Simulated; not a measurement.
# The cluster O3: single points with varied inputs, part 2 of 2

Gaussian basis; the settings change from run to run. The steps go on from the part before.

### 11 CCSDT/STO-3G

Set apart from the defaults: unrestricted orbitals, atoms shaken by 0.08 Å.

Input file in.yaml:

```yaml
crystal:
  periodic: [false, false, false]
  atoms:
    - {symbol: O, position_ang: [0.800838, -0.613378, 0.382621]}
    - {symbol: O, position_ang: [-0.196742, -0.006808, 0.401117]}
    - {symbol: O, position_ang: [-0.675442, 0.376624, -0.841964]}
basis:
  gaussian: {orbitals: STO-3G}
magnetization: {spin_polarized: true, initial_magnetization: 0}
hamiltonian: {xc: {name: HF}}
correlation: {method: ccsdt}
scf: {omitted_lower_state_checks: [starts]}
```

Started as:

```sh
dft run in.yaml --threads 2 --pin off --events-out ev --progress --plain --max-ram 4352MiB
```

The log of the run:

```text
Functional definition: HF
  name "HF"
  cite "Fock, Z. Phys. 61, 126 (1930) doi:10.1007/BF01340294"
  parent pbe
  exchange = exact_x
  correlation = 0
these checks for a lower state are left out or cut short: starts
250 factors; integrals over basis functions are off by at most 3.4e-8 eV
mean field evaluation 1: about -6013.1346 eV, gradient 3.4e1 eV
mean field evaluation 2: about -6013.2948 eV, gradient 3.5e1 eV
mean field evaluation 4: about -6020.2264 eV, gradient 8.9e0 eV
mean field evaluation 8: about -6020.8702 eV, gradient 1.3e-1 eV
mean field evaluation 16: about -6021.3372 eV, gradient 3.0e0 eV
mean field evaluation 32: about -6023.9428 eV, gradient 1.3e0 eV
mean field evaluation 64: about -6014.3790 eV, gradient 2.8e0 eV
mean field evaluation 96: about -6023.1717 eV, gradient 3.8e0 eV
mean field evaluation 128: about -6004.0397 eV, gradient 2.8e1 eV
mean field evaluation 160: about -6020.5327 eV, gradient 2.1e0 eV
mean field evaluation 192: about -6023.6634 eV, gradient 7.3e-4 eV
mean field evaluation 224: about -6020.6179 eV, gradient 8.3e0 eV
mean field evaluation 256: about -6017.7374 eV, gradient 2.5e-2 eV
mean field -6024.09169145 eV, -221.3812863847 hartree, gradient 2.8e-6 eV, S^2 0.993117; 6 other end points of the search recorded, 0 dependent functions left out
determinant -6024.09169145 eV, -221.3812863847 hartree, with singles and doubles -6027.28895003 eV, -221.4987834704 hartree
determinant -6023.66342008 eV, -221.3655477023 hartree, with singles and doubles -6026.61019436 eV, -221.4738396595 hartree
determinant -6022.47505900 eV, -221.3218762380 hartree, with singles and doubles -6025.45204540 eV, -221.4312784702 hartree
determinant -6021.81336165 eV, -221.2975593091 hartree, with singles and doubles -6024.20092538 eV, -221.3853006577 hartree
determinant -6020.85943142 eV, -221.2625030197 hartree, with singles and doubles -6027.10888764 eV, -221.4921662995 hartree
determinant -6020.82350681 eV, -221.2611828144 hartree, with singles and doubles -6025.61285635 eV, -221.4371881638 hartree
determinant -6024.09169145 eV, -221.3812863847 hartree, with singles and doubles -6027.46725430 eV, -221.5053360314 hartree
determinant -6020.85943142 eV, -221.2625030197 hartree, with singles and doubles -6027.11145743 eV, -221.4922607377 hartree
3 core orbitals not correlated: weight in the atoms' cores, before any rotation towards them, 1.000 or more for the frozen orbitals, at most 0.000 for the correlated occupied ones
reference -6024.09169145 eV, -221.3812863847 hartree; 9, 9 occupied and 3, 3 virtual orbitals, 250 factors
second order -2.21411151 eV of doubles, -0.00000000 eV of singles
cycle   1  -2.63354607 eV  change   -4.2e-1 eV  update   8.8e-2
cycle   2  -3.02177341 eV  change   -3.9e-1 eV  update   5.0e-2
cycle   3  -3.23568263 eV  change   -2.1e-1 eV  update   3.7e-2
cycle   4  -3.30099431 eV  change   -6.5e-2 eV  update   2.2e-2
cycle   5  -3.33415619 eV  change   -3.3e-2 eV  update   1.8e-2
cycle   6  -3.38287508 eV  change   -4.9e-2 eV  update   1.5e-2
cycle   7  -3.40766925 eV  change   -2.5e-2 eV  update   1.4e-2
cycle   8  -3.44480216 eV  change   -3.7e-2 eV  update   1.3e-2
cycle   9  -3.58878439 eV  change   -1.4e-1 eV  update   1.2e-2
cycle  10  -3.64294807 eV  change   -5.4e-2 eV  update   8.9e-3
cycle  11  -3.71334233 eV  change   -7.0e-2 eV  update   6.2e-3
cycle  12  -3.71431398 eV  change   -9.7e-4 eV  update   3.7e-3
cycle  13  -3.73490091 eV  change   -2.1e-2 eV  update   2.3e-3
cycle  14  -3.73902385 eV  change   -4.1e-3 eV  update   1.1e-3
cycle  15  -3.73692701 eV  change    2.1e-3 eV  update   7.7e-4
cycle  16  -3.73922458 eV  change   -2.3e-3 eV  update   4.2e-4
cycle  17  -3.73828476 eV  change    9.4e-4 eV  update   2.4e-4
cycle  18  -3.73853799 eV  change   -2.5e-4 eV  update   1.7e-4
cycle  19  -3.73890160 eV  change   -3.6e-4 eV  update   1.2e-4
cycle  20  -3.73884620 eV  change    5.5e-5 eV  update   7.3e-5
cycle  21  -3.73886278 eV  change   -1.7e-5 eV  update   4.9e-5
cycle  22  -3.73881461 eV  change    4.8e-5 eV  update   3.7e-5
cycle  23  -3.73878509 eV  change    3.0e-5 eV  update   2.4e-5
cycle  24  -3.73875306 eV  change    3.2e-5 eV  update   1.6e-5
cycle  25  -3.73874314 eV  change    9.9e-6 eV  update   8.6e-6
cycle  26  -3.73873584 eV  change    7.3e-6 eV  update   4.8e-6
cycle  27  -3.73873883 eV  change   -3.0e-6 eV  update   3.1e-6
cycle  28  -3.73874165 eV  change   -2.8e-6 eV  update   2.1e-6
cycle  29  -3.73874443 eV  change   -2.8e-6 eV  update   1.4e-6
cycle  30  -3.73874682 eV  change   -2.4e-6 eV  update   8.8e-7
cycle  31  -3.73874815 eV  change   -1.3e-6 eV  update   5.2e-7
cycle  32  -3.73874977 eV  change   -1.6e-6 eV  update   4.0e-7
cycle  33  -3.73875074 eV  change   -9.7e-7 eV  update   2.7e-7
cycle  34  -3.73875146 eV  change   -7.2e-7 eV  update   1.9e-7
cycle  35  -3.73875150 eV  change   -4.5e-8 eV  update   1.5e-7
Total energy: -6027.83044295 eV, -221.5186829683 hartree
Checks for a lower state left out: starts
```

Run time: 1.2 s. Hardware: 2 threads of Intel Xeon 6975P-C, shared host.

⟨S²⟩ 0.993, T1 0.080 (high: a single determinant is a poor start). The spin excess of 0.99 shows a contaminated determinant.

### 12 r2SCAN0/6-31++G**

Options: a grid of angular degree 11, D3(BJ) with three-body dispersion.

Input file in.yaml:

```yaml
crystal:
  periodic: [false, false, false]
  atoms:
    - {symbol: O, position_ang: [0.945504, -0.490708, 0.327845]}
    - {symbol: O, position_ang: [-0.238012, -0.022259, 0.363949]}
    - {symbol: O, position_ang: [-0.707492, 0.512977, -0.691784]}
basis:
  gaussian: {orbitals: "6-31++G**", final_grid: {core_spheres: 5, valence_spheres: 4, degree: 11}}
hamiltonian: {xc: {name: r2SCAN0}, dispersion: d3bjatm}
output: {forces: true}
```

Launched as before.

The log of the run:

```text
Functional definition: r2SCAN0
  name "r2SCAN0"
  cite "Bursch, Neugebauer, Ehlert & Grimme, J. Chem. Phys. 156, 134105 (2022) doi:10.1063/5.0086040"
  cite "Furness, Kaplan, Ning, Perdew & Sun, J. Phys. Chem. Lett. 11, 8208 (2020) doi:10.1021/acs.jpclett.0c02405"
  cite "Furness, Kaplan, Ning, Perdew & Sun, J. Phys. Chem. Lett. 11, 9248 (2020) doi:10.1021/acs.jpclett.0c03077"
  parent r2scan
  parameter a = 0.25
  parameter k0 = 0.174
  parameter k1 = 0.065
  parameter a1 = 4.9479
  exchange = (1 - a)*r2scan_x(k0 = k0, k1 = k1, a1 = a1) + a*exact_x
  correlation = r2scan_c
462 factors; their error is unknown
mean field evaluation 1: about -6126.1726 eV, gradient 4.5e1 eV
mean field evaluation 2: about -6117.3557 eV, gradient 8.8e1 eV
mean field evaluation 4: about -6129.4461 eV, gradient 1.2e0 eV
mean field evaluation 8: about -6129.4667 eV, gradient 6.1e-2 eV
mean field evaluation 16: about -6129.4667 eV, gradient 5.6e-5 eV
mean field -6129.46674524 eV, -225.2537481857 hartree, gradient 5.6e-5 eV, S^2 0.000000; 0 other end points of the search recorded, 0 dependent functions left out
the calculation of the forces begins
reference -6129.46675877 eV, -225.2537486828 hartree; 12, 12 occupied and 45, 45 virtual orbitals, 462 factors
Total energy: -6129.47212002 eV, -225.2539457052 hartree
Atom 0 at     0.945504    -0.490708     0.327845 Å, force    -1.754246     0.801650    -0.275085 eV/Å
Atom 1 at    -0.238012    -0.022259     0.363949 Å, force     0.752116     0.070348    -1.150063 eV/Å
Atom 2 at    -0.707492     0.512977    -0.691784 Å, force     1.002130    -0.871998     1.425149 eV/Å
Dipole moment:    -0.077911    -0.007287     0.119134 e Å
```

It took 0.4 s on 2 threads of Intel Xeon 6975P-C, shared host.

Largest force 1.948 eV/Å, dipole 0.68 D.

### 13 BLYP/def2-SVPD

This run has D3(BJ) dispersion.

Input file in.yaml:

```yaml
crystal:
  periodic: [false, false, false]
  atoms:
    - {symbol: O, position_ang: [0.945504, -0.490708, 0.327845]}
    - {symbol: O, position_ang: [-0.238012, -0.022259, 0.363949]}
    - {symbol: O, position_ang: [-0.707492, 0.512977, -0.691784]}
basis:
  gaussian: {orbitals: def2-SVPD}
hamiltonian: {xc: {name: BLYP}, dispersion: d3bj}
scf: {omitted_lower_state_checks: [starts]}
output: {forces: true}
```

The command is unchanged.

The log of the run:

```text
Functional definition: BLYP
  name "BLYP"
  cite "Becke, Phys. Rev. A 38, 3098 (1988) doi:10.1103/PhysRevA.38.3098"
  cite "Lee, Yang & Parr, Phys. Rev. B 37, 785 (1988) doi:10.1103/PhysRevB.37.785"
  parameter beta = 0.0042
  parameter a = 0.04918
  parameter b = 0.132
  parameter c = 0.2533
  parameter d = 0.349
  exchange = b88_x(beta = beta)
  correlation = lyp_c(a = a, b = b, c = c, d = d)
these checks for a lower state are left out or cut short: starts
555 factors; their error is unknown
mean field evaluation 1: about -6125.7522 eV, gradient 5.1e1 eV
mean field evaluation 2: about -6105.3204 eV, gradient 1.2e2 eV
mean field evaluation 4: about -6129.8206 eV, gradient 4.2e0 eV
mean field evaluation 8: about -6129.8189 eV, gradient 5.8e-2 eV
mean field -6129.81886644 eV, -225.2666884011 hartree, gradient 7.9e-5 eV, S^2 0.000000; 0 other end points of the search recorded, 0 dependent functions left out
the calculation of the forces begins
reference -6129.81914600 eV, -225.2666986749 hartree; 12, 12 occupied and 57, 57 virtual orbitals, 555 factors
Total energy: -6129.86134785 eV, -225.2682495641 hartree
Atom 0 at     0.945504    -0.490708     0.327845 Å, force     0.461767    -0.188269     0.002745 eV/Å
Atom 1 at    -0.238012    -0.022259     0.363949 Å, force    -0.262906    -0.024591     0.402010 eV/Å
Atom 2 at    -0.707492     0.512977    -0.691784 Å, force    -0.198861     0.212859    -0.404755 eV/Å
Dipole moment:    -0.068870    -0.006442     0.105309 e Å
Checks for a lower state left out: starts
```

Wall time 0.4 s (2 threads of Intel Xeon 6975P-C, shared host).

Largest force 0.499 eV/Å, dipole 0.61 D.

### 14 All runs side by side

```tsv
level	charge	multiplicity	geometry	functions	energy (eV)	time
SVWN5/ANO-RCC-VTZP	0	1	shaken	90	-6094.175	2.5 s
PBEsol/6-31G	-1	2	relaxed	27	-6111.363	0.35 s
SPW92/STO-3G	0	1	relaxed	15	-6006.805	0.1 s
SVWN5/x2c-TZVPPall	0	1	shaken	93	-6097.769	0.45 s
r2SCAN0/6-31G*	0	1	shaken	45	-6126.609	1.1 s
CAM-B3LYP/STO-3G	0	3	relaxed, point charge	15	-6050.848	0.3 s
revPBE/6-31G	0	1	relaxed	27	-6130.547	0.15 s
PBE0/cc-pVTZ	-1	2	relaxed	90	-6131.562	0.5 s
LC-wPBE/aug-cc-pVDZ	0	1	relaxed	69	-6130.989	0.4 s
CCSDT/STO-3G	0	1	shaken	15	-6027.830	1.2 s
r2SCAN0/6-31++G**	0	1	relaxed	57	-6129.472	0.4 s
BLYP/def2-SVPD	0	1	relaxed	69	-6129.861	0.4 s
```

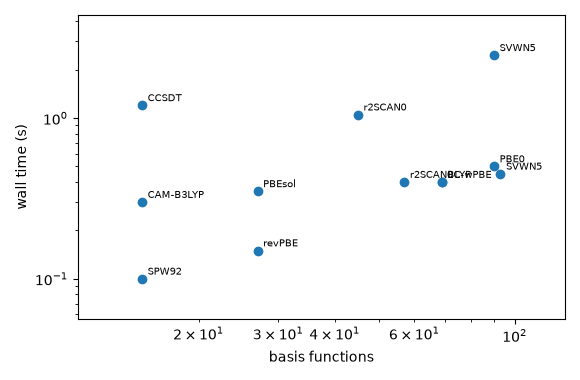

Wall time against the number of basis functions (shared host).

### 15 Summary of results

What follows sums up all 2 parts.

| quantity | value |
| --- | --- |
| runs | 12 |
| quickest | SPW92/STO-3G, 0.1 s |
| slowest | SVWN5/ANO-RCC-VTZP, 2.5 s |
| spread of total energies, same state and geometry | 124.2 eV |
| dipole, same state and geometry | 0.44 to 0.68 D |

**Reading.** SVWN5/ANO-RCC-VTZP took 25 times as long as SPW92/STO-3G. The jobs differ in tasks and options as well as level. Total energies at one charge and spin differ by 124 eV between levels, so only differences within one level mean anything. At the PBE-D4/def2-TZVP geometry and in the same state, runs without warnings or point charges leave forces up to 3.73 eV/Å (revPBE/6-31G), against 33.0 eV/Å where the atoms were moved. At that geometry and state the dipole changes by 57 % between the lowest and highest value.
